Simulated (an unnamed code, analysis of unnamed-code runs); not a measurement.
# ScOF (P2_1/c): the host for defect calculations, part 2 of 3

Before any defect goes in: ScOF (P2_1/c) at rest, and how it screens a charge.

unnamed code; plane-wave PAW DFT, PBEsol; relaxation of the host's cell and atoms (the session's first sound run).

So far: The structure; Host cell relaxation.

### 3. Dielectric tensors of the host

The response to a uniform electric field gives the electronic dielectric tensor.

This step: plane-wave PAW DFPT, PBEsol; dielectric tensors, Born charges and zone-centre modes of the host (unnamed code).

Input file eps/input.yaml:

```yaml
crystal:
  lattice:
    - [5.1537628936, 0.0, -0.005580872]
    - [0.0, 5.1244897808, 0.0]
    - [-0.899249505, 0.0, 5.1352937698]
  atoms:
    - { symbol: Sc, position: [0.69172872, 0.472020584, 0.288034661] }
    - { symbol: Sc, position: [0.30827128, 0.972020584, 0.211965339] }
    - { symbol: Sc, position: [0.30827128, 0.527979416, 0.711965339] }
    - { symbol: Sc, position: [0.69172872, 0.027979416, 0.788034661] }
    - { symbol: O, position: [0.5437008799, 0.7462066387, 0.0119435432] }
    - { symbol: O, position: [0.4562991201, 0.2462066387, 0.4880564568] }
    - { symbol: O, position: [0.4562991201, 0.2537933613, 0.9880564568] }
    - { symbol: O, position: [0.5437008799, 0.7537933613, 0.5119435432] }
    - { symbol: F, position: [0.9427333576, 0.3272621715, 0.659059923] }
    - { symbol: F, position: [0.0572666424, 0.8272621715, 0.840940077] }
    - { symbol: F, position: [0.0572666424, 0.6727378285, 0.340940077] }
    - { symbol: F, position: [0.9427333576, 0.1727378285, 0.159059923] }
basis:
  ecutwfc: 420
hamiltonian:
  xc: pbesol
kpoints:
  mp_grid: { grid: [5, 5, 5] }
scf:
  occupations: { method: fixed }
  max_iter: 100
phonons:
  method: dfpt
  dielectric: true
  rigid_motions: translations
```

Launch:

```sh
dft run input.yaml --threads 4 --pin off --max-ram 7536MiB --backend cpu --events-out ev --progress --plain --runs-dir out
```

Numbers of over 12 decimals in the logs are rounded to 6 here.

Output:

```text
[...]
Crystal: 12 atoms, lattice volume = 135.599 Å³
Basis set: ecut = 420 eV, 2651 PW (Γ), exchange–correlation on 72×72×72 points (8 copies of the dense FFT grid, shifted against one another)
Bands: 60, of which v1, the nominal top of the filled ones, is band 48 counted from 1 (47 counted from 0)
Symmetry: 4 space group operations
k-points: 63 of 125 (irreducible under 1 space group operation, time reversal used)
[...]
SCF iter   1: F=—  HF=-13915.133882 eV  |F-HF|=—  |Δ(HF+E_count)|=         —  Δρ=1.70e-2  dr2=2.96e-1  ethr=1.77e-3  ⟨swp⟩=3.0  Hψ=12503  notcnv=0  defer=420
[...]
SCF iter  10: F=-13915.060060 eV  HF=-13915.060060 eV  |F-HF|=6.55e-11  |Δ(HF+E_count)|=  6.26e-10  Δρ=2.11e-7  dr2=5.37e-11  ethr=1.00e-12  ⟨swp⟩=13.7  Hψ=22526  notcnv=0
SCF 1 converged in 10 iterations: F = -13915.060060 eV  dr2 = 5.37e-11
[...]
NSCF: frozen V_eff on 9 k-points
DFPT response loops at Γ: preconditioner auto → none (the input reference at scf.mixing.eps_inf says where Resta's filter doesn't serve); β = 0.50; Broyden in place of MSR1
SCF converged after 10 iterations
Free energy (F): -13915.060060 eV
[...]
Internal energy: -13915.060060 eV  (E = F + TS)
E sigma→0 (E₀):  -13915.060060 eV
Fermi energy:    7.408910 eV
[...]
--- Band table (eV; the first three rows and the last of 63) ---
[...]
[... further k-points left out ...]
--- Phonons (Γ-DFPT): 9 representative perturbations + reference, on 63 of 125 k-points (Σ response iterations 36) ---
  k mesh reduced under 1 symmetry operation, with k and −k counted as one. Each operation leaves every solved perturbation unchanged. A smaller set is not considered because the run solves the response to a homogeneous field
  ASR residual: 6.506e-5 → 0.000e0 eV/Å²; symmetrization residual: 2.514e-6 eV/Å²
  ASR residual per site (eV/Å²): 2.54e-5 2.54e-5 2.54e-5 2.54e-5 2.80e-5 2.80e-5 2.80e-5 2.80e-5 6.51e-5 6.51e-5 6.51e-5 6.51e-5
  Γ frequencies (cm⁻¹): 0.00 0.00 0.00 85.73 154.60 167.87 210.50 231.23 234.45 235.97 256.88 259.09 259.54 263.62 267.83 299.04 305.97 315.04 315.83 318.84 327.21 354.17 368.99 387.62 410.46 414.73 420.28 424.15 441.33 445.35 453.87 551.45 556.69 573.90 [...]
  ε∞ (high-frequency dielectric tensor):
        3.334138     0.000000    -0.085494
        0.000000     4.059896     0.000000
       -0.085493     0.000000     3.962865
  ε⁰ (static dielectric tensor: ions relaxed, cell fixed):
        9.234738    -0.000000    -0.775897
       -0.000000    15.472474    -0.000000
       -0.775897    -0.000000    14.344932
  ε⁰ − ε∞ (ionic part):
        5.900600    -0.000000    -0.690403
       -0.000000    11.412577    -0.000000
       -0.690403    -0.000000    10.382067
  softest optical mode at Γ: 85.73 cm⁻¹; the repairs (sum rule, projections) moved no ω² at Γ by more than (1.61 cm⁻¹)²
  Born effective charges Z* (e; rows j = field, columns β = displacement):
    site 0:
         3.24691   -0.11126   -0.05594
         0.04533    3.99286    0.02354
        -0.06790    0.09370    3.78546
    site 1:
         3.24691    0.11126   -0.05594
        -0.04533    3.99286   -0.02354
        -0.06790   -0.09370    3.78546
    site 2:
         3.24691   -0.11126   -0.05594
         0.04533    3.99286    0.02354
        -0.06790    0.09370    3.78546
    site 3:
         3.24691    0.11126   -0.05594
        -0.04533    3.99286   -0.02354
        -0.06790   -0.09370    3.78546
    site 4:
        -1.48787   -0.01201    0.22793
         0.06027   -2.76469    0.16743
         0.22219    0.32719   -2.67916
    site 5:
        -1.48787    0.01201    0.22793
        -0.06027   -2.76469   -0.16743
         0.22219   -0.32719   -2.67916
    site 6:
        -1.48787   -0.01201    0.22793
         0.06027   -2.76469    0.16743
         0.22219    0.32719   -2.67916
    site 7:
        -1.48787    0.01201    0.22793
        -0.06027   -2.76469   -0.16743
         0.22219   -0.32719   -2.67916
    site 8:
        -1.75904   -0.49988   -0.17199
        -0.49745   -1.22817    0.26153
        -0.15429    0.25111   -1.10630
    site 9:
        -1.75904    0.49988   -0.17199
         0.49745   -1.22817   -0.26153
        -0.15429   -0.25111   -1.10630
    site 10:
        -1.75904   -0.49988   -0.17199
[...]
site 11:
[...]
Z* charge neutrality: 3.301e-5 e pre-enforcement
  k-mesh period / interband length: 25.6 Å / 1.21 Å = 21.23 at k = (0.0000, 0.0000, 0.0000), direct gap 4.798 eV — 14 or more, which is no proof of convergence
  optical modes at Γ without the LO–TO term, one row a degenerate level:
      ω (cm⁻¹)  modes    IR ((D/Å)²/amu)
[...]
optical modes at Γ + LO–TO along q̂ = [1.0000, 0.0000, 0.0000]:
      ω (cm⁻¹)  modes    IR ((D/Å)²/amu)
[...]
optical modes at Γ + LO–TO along q̂ = [0.0000, 1.0000, 0.0000]:
      ω (cm⁻¹)  modes    IR ((D/Å)²/amu)
[...]
optical modes at Γ + LO–TO along q̂ = [0.0000, 0.0000, 1.0000]:
      ω (cm⁻¹)  modes    IR ((D/Å)²/amu)
[...]
414.73      1             0.0000
        420.28      1             0.0000
        424.15      1             6.3167
        441.33      1             0.0000
        445.35      1             0.0000
        448.44      1             4.8146
        549.14      1             5.5668
        556.69      1             0.0000
        573.90      1             0.0000
        661.48      1             2.5388
        662.96      1             0.0000
        687.03      1            76.8038
```

Wall time 5.1 min (4 threads of Arm Neoverse V1, shared host); peak memory 2.3 GiB; 20 min of CPU time.

Electronic dielectric tensor:

```
 3.33  0.00 -0.09
 0.00  4.06  0.00
-0.09  0.00  3.96
```

Static dielectric tensor:

```
 9.23  0.00 -0.78
 0.00 15.47  0.00
-0.78  0.00 14.34
```

The principal values of the electronic dielectric tensor are 3.32, 3.97 and 4.06. The principal values of the static dielectric tensor are 9.12, 14.46 and 15.47.

### 4. Defect free supercell on its symmetric sites

This step: plane-wave PAW DFT, PBEsol; single point of the defect-free supercell (unnamed code).

System of this step: ScOF (P2_1/c). The cell holds 48 atoms: 16 Sc, 16 O and 16 F. Cell: a = 9.451 Å, b = 8.407 Å, c = 9.451 Å, α = 109.8°, β = 114.3°, γ = 108.8°.

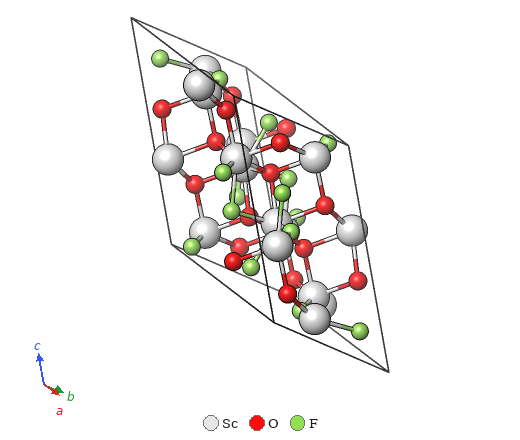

The cell of this step (scandium white, oxygen red, fluorine green).

Input file pristine.point/input.yaml:

```yaml
crystal:
  lattice:
    - [-6.0530123986, 5.1244897808, 5.1408746418]
    - [4.2545133886, -5.1244897808, 5.1297128978]
    - [6.0530123986, 5.1244897808, -5.1408746418]
  atoms:
    - { symbol: Sc, position: [0.3800276225, 0.4898816905, 0.581874652] }
    - { symbol: Sc, position: [0.3800276225, 0.9898816905, 0.081874652] }
    - { symbol: Sc, position: [0.8800276225, 0.4898816905, 0.081874652] }
    - { symbol: Sc, position: [0.8800276225, 0.9898816905, 0.581874652] }
    - { symbol: Sc, position: [0.0919929615, 0.2601183095, 0.140145932] }
    - { symbol: Sc, position: [0.0919929615, 0.7601183095, 0.640145932] }
    - { symbol: Sc, position: [0.5919929615, 0.2601183095, 0.640145932] }
    - { symbol: Sc, position: [0.5919929615, 0.7601183095, 0.140145932] }
    - { symbol: Sc, position: [0.1199723775, 0.0101183095, 0.418125348] }
    - { symbol: Sc, position: [0.1199723775, 0.5101183095, 0.918125348] }
    - { symbol: Sc, position: [0.6199723775, 0.0101183095, 0.918125348] }
    - { symbol: Sc, position: [0.6199723775, 0.5101183095, 0.418125348] }
    - { symbol: Sc, position: [0.4080070385, 0.2398816905, 0.859854068] }
    - { symbol: Sc, position: [0.4080070385, 0.7398816905, 0.359854068] }
    - { symbol: Sc, position: [0.9080070385, 0.2398816905, 0.359854068] }
    - { symbol: Sc, position: [0.9080070385, 0.7398816905, 0.859854068] }
    - { symbol: O, position: [0.3790750909, 0.2778222115, 0.6449537593] }
    - { symbol: O, position: [0.3790750909, 0.7778222115, 0.1449537593] }
    - { symbol: O, position: [0.8790750909, 0.2778222115, 0.1449537593] }
    - { symbol: O, position: [0.8790750909, 0.7778222115, 0.6449537593] }
    - { symbol: O, position: [0.3671315478, 0.4721777885, 0.3512528794] }
    - { symbol: O, position: [0.3671315478, 0.9721777885, 0.8512528794] }
    - { symbol: O, position: [0.8671315478, 0.4721777885, 0.8512528794] }
    - { symbol: O, position: [0.8671315478, 0.9721777885, 0.3512528794] }
    - { symbol: O, position: [0.1209249091, 0.2221777885, 0.3550462407] }
    - { symbol: O, position: [0.1209249091, 0.7221777885, 0.8550462407] }
    - { symbol: O, position: [0.6209249091, 0.2221777885, 0.8550462407] }
    - { symbol: O, position: [0.6209249091, 0.7221777885, 0.3550462407] }
    - { symbol: O, position: [0.1328684522, 0.0278222115, 0.6487471206] }
    - { symbol: O, position: [0.1328684522, 0.5278222115, 0.1487471206] }
    - { symbol: O, position: [0.6328684522, 0.0278222115, 0.1487471206] }
    - { symbol: O, position: [0.6328684522, 0.5278222115, 0.6487471206] }
    - { symbol: F, position: [0.4931610473, 0.3008966403, 0.1349977646] }
    - { symbol: F, position: [0.4931610473, 0.8008966403, 0.6349977646] }
    - { symbol: F, position: [0.9931610473, 0.3008966403, 0.6349977646] }
    - { symbol: F, position: [0.9931610473, 0.8008966403, 0.1349977646] }
    - { symbol: F, position: [0.3341011243, 0.4491033597, 0.942264407] }
    - { symbol: F, position: [0.3341011243, 0.9491033597, 0.442264407] }
    - { symbol: F, position: [0.8341011243, 0.4491033597, 0.442264407] }
    - { symbol: F, position: [0.8341011243, 0.9491033597, 0.942264407] }
    - { symbol: F, position: [0.0068389527, 0.1991033597, 0.8650022354] }
    - { symbol: F, position: [0.0068389527, 0.6991033597, 0.3650022354] }
    - { symbol: F, position: [0.5068389527, 0.1991033597, 0.3650022354] }
    - { symbol: F, position: [0.5068389527, 0.6991033597, 0.8650022354] }
    - { symbol: F, position: [0.1658988757, 0.0508966403, 0.057735593] }
    - { symbol: F, position: [0.1658988757, 0.5508966403, 0.557735593] }
    - { symbol: F, position: [0.6658988757, 0.0508966403, 0.557735593] }
    - { symbol: F, position: [0.6658988757, 0.5508966403, 0.057735593] }
basis:
  ecutwfc: 420
  xc_grid: 2
hamiltonian:
  xc: pbesol
kpoints:
  mp_grid: { grid: [1, 1, 1] }
scf:
  occupations: { method: fermi_dirac, width: 0.01 }
  max_iter: 80
output:
  forces: true
checkpoint:
  write: "../pristine.point.run"
  compress: false
  write_wavefunctions: false
  write_every: 100000
```

Output:

```text
[...]
Crystal: 48 atoms, lattice volume = 542.398 Å³
Basis set: ecut = 420 eV, 10587 PW (Γ), exchange–correlation on 128×120×128 points (8 copies of the dense FFT grid, shifted against one another)
Bands: 240, of which v1, the nominal top of the filled ones, is band 192 counted from 1 (191 counted from 0)
Symmetry: 16 space group operations
[...]
k-points: 1
[...]
SCF iter   1: F=—  HF=-55660.375302 eV  |F-HF|=—  |Δ(HF+E_count)|=         —  Δρ=1.68e-2  dr2=1.14e0  ethr=1.77e-3  ⟨swp⟩=5.0  Hψ=855  notcnv=0  defer=20
[...]
SCF iter   8: F=-55660.089054 eV  HF=-55660.089054 eV  |F-HF|=5.72e-8  |Δ(HF+E_count)|=   3.54e-7  Δρ=3.05e-6  dr2=5.85e-8  ethr=2.60e-11  ⟨swp⟩=4.0  Hψ=704  notcnv=0
SCF 1 converged in 8 iterations: F = -55660.089054 eV  dr2 = 5.85e-8
[...]
SCF converged after 8 iterations
Free energy (F): -55660.089054 eV
[...]
Internal energy: -55660.089054 eV  (E = F + TS)
E sigma→0 (E₀):  -55660.089054 eV
Fermi energy:    9.756619 eV
[...]
--- Forces (eV/Å), atoms counted from 1 ---
  atom   1  Sc     0.01803890    -0.00119574     0.00647545
  atom   2  Sc     0.01803890    -0.00119574     0.00647545
  atom   3  Sc     0.01803890    -0.00119574     0.00647545
  atom   4  Sc     0.01803890    -0.00119574     0.00647545
  atom   5  Sc    -0.01803890    -0.00119574    -0.00647545
  atom   6  Sc    -0.01803890    -0.00119574    -0.00647545
  atom   7  Sc    -0.01803890    -0.00119574    -0.00647545
  atom   8  Sc    -0.01803890    -0.00119574    -0.00647545
  atom   9  Sc    -0.01803890     0.00119574    -0.00647545
  atom  10  Sc    -0.01803890     0.00119574    -0.00647545
  atom  11  Sc    -0.01803890     0.00119574    -0.00647545
  atom  12  Sc    -0.01803890     0.00119574    -0.00647545
  atom  13  Sc     0.01803890     0.00119574     0.00647545
  atom  14  Sc     0.01803890     0.00119574     0.00647545
  atom  15  Sc     0.01803890     0.00119574     0.00647545
  atom  16  Sc     0.01803890     0.00119574     0.00647545
  atom  17  O      0.02683434    -0.01029191     0.00869112
  atom  18  O      0.02683434    -0.01029191     0.00869112
  atom  19  O      0.02683434    -0.01029191     0.00869112
  atom  20  O      0.02683434    -0.01029191     0.00869112
  atom  21  O     -0.02683434    -0.01029191    -0.00869112
  atom  22  O     -0.02683434    -0.01029191    -0.00869112
  atom  23  O     -0.02683434    -0.01029191    -0.00869112
  atom  24  O     -0.02683434    -0.01029191    -0.00869112
  atom  25  O     -0.02683434     0.01029191    -0.00869112
  atom  26  O     -0.02683434     0.01029191    -0.00869112
  atom  27  O     -0.02683434     0.01029191    -0.00869112
  atom  28  O     -0.02683434     0.01029191    -0.00869112
  atom  29  O      0.02683434     0.01029191     0.00869112
  atom  30  O      0.02683434     0.01029191     0.00869112
  atom  31  O      0.02683434     0.01029191     0.00869112
  atom  32  O      0.02683434     0.01029191     0.00869112
  atom  33  F      0.01379334    -0.00236640    -0.01457161
  atom  34  F      0.01379334    -0.00236640    -0.01457161
  atom  35  F      0.01379334    -0.00236640    -0.01457161
  atom  36  F      0.01379334    -0.00236640    -0.01457161
  atom  37  F     -0.01379334    -0.00236640     0.01457161
  atom  38  F     -0.01379334    -0.00236640     0.01457161
  atom  39  F     -0.01379334    -0.00236640     0.01457161
  atom  40  F     -0.01379334    -0.00236640     0.01457161
  atom  41  F     -0.01379334     0.00236640     0.01457161
  atom  42  F     -0.01379334     0.00236640     0.01457161
  atom  43  F     -0.01379334     0.00236640     0.01457161
  atom  44  F     -0.01379334     0.00236640     0.01457161
  atom  45  F      0.01379334     0.00236640    -0.01457161
  atom  46  F      0.01379334     0.00236640    -0.01457161
  atom  47  F      0.01379334     0.00236640    -0.01457161
  atom  48  F      0.01379334     0.00236640    -0.01457161
  max |Σ_I F_I| component: 2.08e-17 eV/Å
```

Wall time 3.2 s (4 threads); peak memory 0.74 GiB.

(Part 2 of 3 ends here.)

[Logs are printed without paths, hosts, clocks, repeated set-up lines and the standing remarks that a program may print on its own settings, such as how far it seeks lower states.]

[Hosts, paths, dates, database ids (printed as entryN), source tags and the programs' standing remarks are cut or masked in the printed files.]

[Runs of the host that timed out are not shown.]

[For some hosts the program warned that the k-mesh of the response run may be too coarse for force constants and the static dielectric constant; such warnings are not always shown.]
